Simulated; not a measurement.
# Match the bands to the compounds

MoS₂ and WS₂ in single layers of one structure, both computed with PBE. They differ in one element alone, Mo and W, which stand in one column of the periodic table. Each panel has its zero at its own valence-band top.

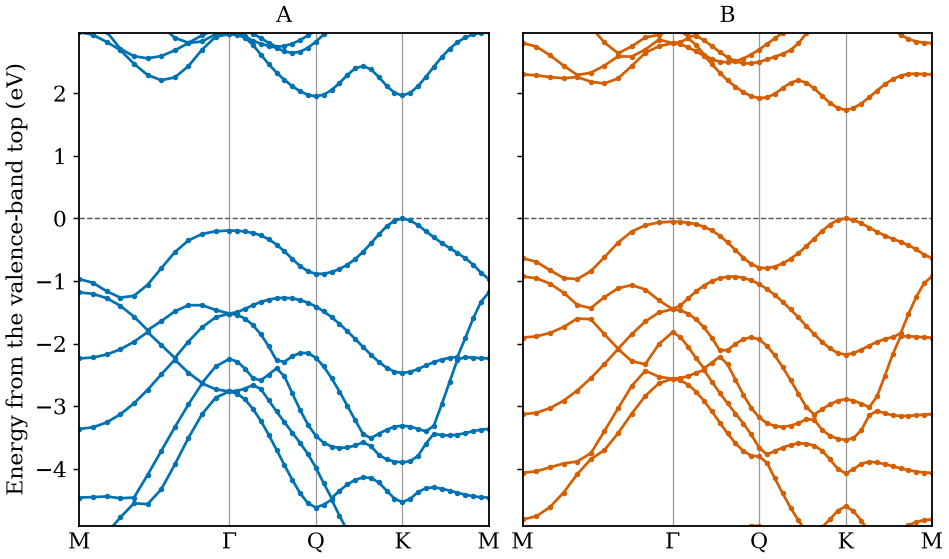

**Which panel shows which compound? The gap rises down the column in these runs.**

A is WS₂ and B is MoS₂.

| compound | a (Å) | gap on the path (eV) | kind | valence top | conduction bottom |
| --- | --- | --- | --- | --- | --- |
| MoS₂ | 3.17 | 1.74 | direct | K | K |
| WS₂ | 3.15 | 1.95 | indirect | K | Q |

MoS₂ is direct and WS₂ is indirect. Spin–orbit coupling is left out, which matters most for the heaviest of them.

Run times and hardware (SCF and bands, PBE, 3 atoms, k-mesh 12×12×1), all on 4 threads of Intel Xeon at 2.50GHz (Skylake/Cascade Lake), shared host:

| formula | cutoff | wall time |
| --- | --- | --- |
| MoS2 | 1800 eV | 78 s |
| WS2 | 1290 eV | 51 s |
